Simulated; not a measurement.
# Sn: 8 runs along one coordinate

System: Sn (I4₁/amd, 2 atoms in the cell).
Method: DFT, LDA, all-electron LAPW, scalar-relativistic, no spin polarisation.

The 8 runs differ only in the geometry, by an even scaling of the cell at fixed fractional positions. The structure derives from an entry of the Crystallography Open Database.

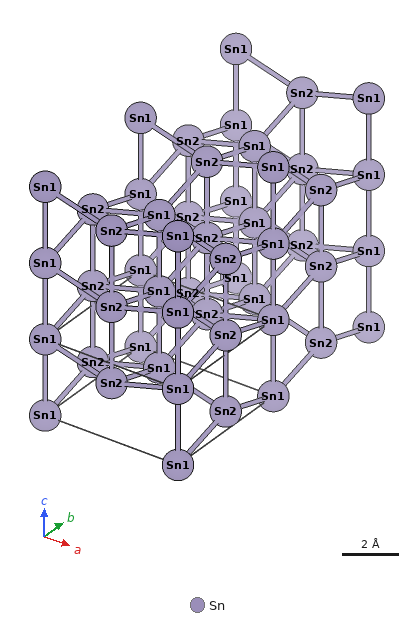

Figure 1. The structure of run 5 (ball-and-stick view of the cell 2 times as large as that of the calculation, set on its symmetry axes, repeated 1 × 2 × 3, seen at an oblique angle; atoms are numbered from 1 in the order of the input).

### Input of run 5
```yaml
crystal:
  lattice:
    - [-2.9255372805, 2.9255372805, 1.5959345903]
    - [2.9255372805, -2.9255372805, 1.5959345903]
    - [2.9255372805, 2.9255372805, -1.5959345903]
  atoms:
    - { symbol: Sn, position: [0.0, 0.0, 0.0] }
    - { symbol: Sn, position: [0.75, 0.25, 0.5] }
kpoints:
  mp_grid: { grid: [15, 15, 10] }
  band_path:
    path:
      - [0.0, 0.0, 0.0]
      - [0.0, 0.0, 0.5]
      - [-0.5, 0.5, 0.5]
      - [0.0, 0.0, 0.0]
      - [0.3243975974, 0.3243975974, -0.3243975974]
      - [-0.3243975974, 0.6756024026, 0.3243975974]
      - [-0.5, 0.5, 0.5]
      - [0.0, 0.0, 0.5]
      - [0.25, 0.25, 0.25]
    npoints: 5
scf:
  occupations: { method: fermi_dirac, width: 0.05 }
hamiltonian:
  xc: lda
  pseudopotentials: { kind: all_electron, lapw: { basis_error: 0.00025 } }
output:
  forces: true
  stress: true
  eigenvalues: true
```

Command:
```bash
dft run input.yaml --threads 1 --pin off --max-ram 3072MiB --backend cpu --events-out ev --progress --plain --runs-dir out
```

Lattice vectors (Å) and fractional positions of run 5:
```
  -2.925537    2.925537    1.595935
   2.925537   -2.925537    1.595935
   2.925537    2.925537   -1.595935
Sn  0.000000  0.000000  0.000000
Sn  0.750000  0.250000  0.500000
```

Run 2 differs from it as follows:
```diff
-    - [-2.9255372805, 2.9255372805, 1.5959345903]
-    - [2.9255372805, -2.9255372805, 1.5959345903]
-    - [2.9255372805, 2.9255372805, -1.5959345903]
+    - [-2.8764417908, 2.8764417908, 1.5691520944]
+    - [2.8764417908, -2.8764417908, 1.5691520944]
+    - [2.8764417908, 2.8764417908, -1.5691520944]
```

### Results, with one run withheld

| run | volume per atom (Å³) | free energy per atom, from the lowest run given (meV) | pressure (GPa) |
| --- | --- | --- | --- |
| 1 | 25.425 | 3.79 | 1.90 |
| 2 | 25.966 | ? | ? |
| 3 | 26.507 | 0.00 | −0.68 |
| 4 | 26.778 | 1.62 | −1.23 |
| 5 | 27.318 | 7.53 | −2.25 |
| 6 | 27.589 | 11.73 | −2.71 |
| 7 | 28.130 | 22.36 | −3.57 |
| 8 | 28.671 | 35.70 | −4.32 |

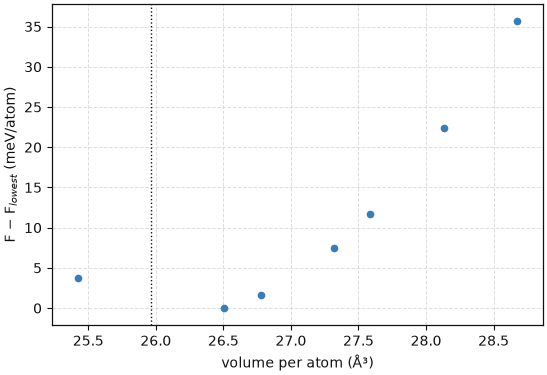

Figure 2. Free energy per atom of the runs given; the dotted line marks run 2.

What should run 2 give?

A cubic polynomial in V^(−2/3) (the Birch–Murnaghan form), fitted to the 7 runs given, misses them by under 0.01 meV per atom. With x = V^(−2/3) − 0.11064 Å⁻², it reads F = 5.6048 − 4571 x + 8.2535e+05 x² + 2.8268e+06 x³ (meV per atom). At run 2 it gives −0.28 meV per atom, and the run itself gives −0.28. The slope of the fit gives a pressure −dF/dV of 0.54 GPa there, and the run prints 0.54 GPa. The fit has its minimum at 26.197 Å³ per atom, where V d²F/dV² gives 59.3 GPa. Cell shape and fractional positions are held, so this is the stiffness under even scaling; the relaxed bulk modulus wasn't computed.

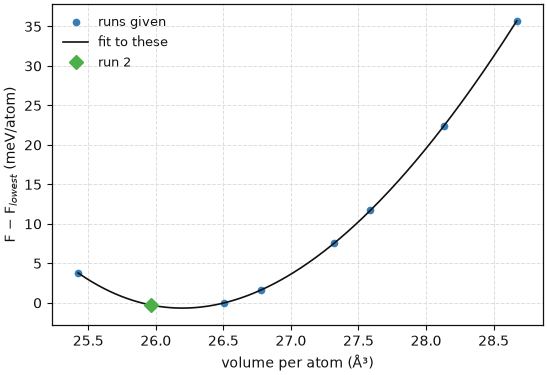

Figure 3. The fit and the withheld run.

### Output, shortened to warnings, some set-up lines, iterations and results (run 2)
```
Warning: crystal.symmetry: narrowed to the stabiliser of the k-point mesh — unitary ops 16 → 4; excluded 12 operations that carry a point of the 15×15×10 mesh (shift [0, 0, 0]) off the mesh (the run samples exactly the mesh kpoints.mp_grid names, as under crystal.symmetry.detect: false, and its converged state has the mesh's symmetry, not the crystal's; ε∞, the Born charges and the force …
Basis set: ecut = 255.1343215689455 eV, 485 PW (Γ), FFT grids on a1+a2, a2, a3, exchange–correlation at level 2
Symmetry: 4 space group operations
k-points: 608 of 2250
Initial density: superposition of atomic densities (chi_scale 0.1, normalization cell)
[...]
SCF iter   1: F=—  HF=-335889.887212 eV  |F-HF|=—  |Δ(HF+E_count)|=         —  Δρ=1.04e-2  dr2=3.93e-2  ethr=8.89e-5  ⟨swp⟩=3.0  Hψ=112733  notcnv=0
SCF iter   2: F=—  HF=-335889.853199 eV  |F-HF|=—  |Δ(HF+E_count)|=   3.40e-2  Δρ=6.86e-3  dr2=2.02e-2  ethr=8.89e-5  ⟨swp⟩=2.0  Hψ=48399  notcnv=0
SCF iter   3: F=—  HF=-335889.850054 eV  |F-HF|=—  |Δ(HF+E_count)|=   3.14e-3  Δρ=3.77e-3  dr2=6.90e-3  ethr=4.60e-5  ⟨swp⟩=2.0  Hψ=47481  notcnv=0
SCF iter   4: F=—  HF=-335889.849528 eV  |F-HF|=—  |Δ(HF+E_count)|=         —  Δρ=1.24e-3  dr2=9.74e-4  ethr=1.57e-5  ⟨swp⟩=2.0  Hψ=47485  notcnv=0
SCF iter   5: F=—  HF=-335889.849307 eV  |F-HF|=—  |Δ(HF+E_count)|=   2.21e-4  Δρ=2.20e-4  dr2=3.71e-5  ethr=8.43e-8  ⟨swp⟩=2.0  Hψ=81058  notcnv=0
SCF iter   6: F=—  HF=-335889.849304 eV  |F-HF|=—  |Δ(HF+E_count)|=   3.10e-6  Δρ=8.99e-5  dr2=6.24e-6  ethr=8.42e-8  ⟨swp⟩=2.0  Hψ=47473  notcnv=0
SCF iter   7: F=—  HF=-335889.849305 eV  |F-HF|=—  |Δ(HF+E_count)|=   4.76e-7  Δρ=2.22e-5  dr2=3.63e-7  ethr=1.42e-8  ⟨swp⟩=2.0  Hψ=47473  notcnv=0
SCF iter   8: F=-335889.849305 eV  HF=-335889.849305 eV  |F-HF|=1.46e-9  |Δ(HF+E_count)|=   1.10e-7  Δρ=5.33e-6  dr2=1.03e-8  ethr=8.25e-10  ⟨swp⟩=2.0  Hψ=47473  notcnv=0
SCF 1 converged in 8 iterations: F = -335889.849305 eV  dr2 = 1.03e-8
NSCF: frozen V_eff on 41 k-points
SCF converged after 8 iterations
Free energy (F): -335889.849305 eV
Harris-Foulkes:  -335889.849305 eV  (|F-HF|=1.46e-9)
Internal energy: -335889.841329 eV  (E = F + TS)
E sigma→0 (E₀):  -335889.845317 eV
Entropy (-TS):   -0.007976 eV (-3.988 meV/atom)
Fermi energy:    14.154237 eV
--- Per-component energies (eV) ---
  E_band       = -1375.284000
  E_kinetic    = 353169.669000
  E_xc         = -8703.462416
  E_electrostatic = -680356.047913  (all electrons and nuclei)
  E_smearing   = -0.007976  (= −TS)
  E_closure    = 0.000000  (closes the sum)
  E_atoms      = -335880.893080  (free atoms, spherical and without spin; not in F)
  Σ components = -335889.849305   (vs F -335889.849305, Δ=0.00e0)
  Basis errors (estimates in eV, not in F): energy 7.9e-5 per atom: plane waves 7.2e-5 (3.9e-5 summed), levels above the bands 3.8e-61, relativity 3.6e-9, radial functions 7.1e-6, core shells 5.9e-9; eigenvalues (radial functions only) 6.5e-7; not estimated: angular momenta, meshes, grids; target …
--- Forces (eV/Å), atoms counted from 1 ---
  atom   1  Sn     0.00167155    -0.00167155     0.00000000
  atom   2  Sn    -0.00167155     0.00167155     0.00000000
  max |Σ_I F_I| component: 0.00e0 eV/Å
--- Stress (GPa, compression-positive) ---
        0.941439      -0.117622       0.053382
       -0.117622       0.941439       0.053382
        0.053382       0.053382      -0.273071
  P = ⅓ Tr σ = 0.5366 GPa (5.366 kbar)
```

The program warns: the k-point mesh lowers the symmetry that the run can use.

Run times: 8 timed runs behind this (inputs of 2 atoms) took 2.9 to 3.1 min of wall time each (median 3 min), on one thread of Arm Neoverse V2. The hosts were shared, so the times are rough. The program was a development build.
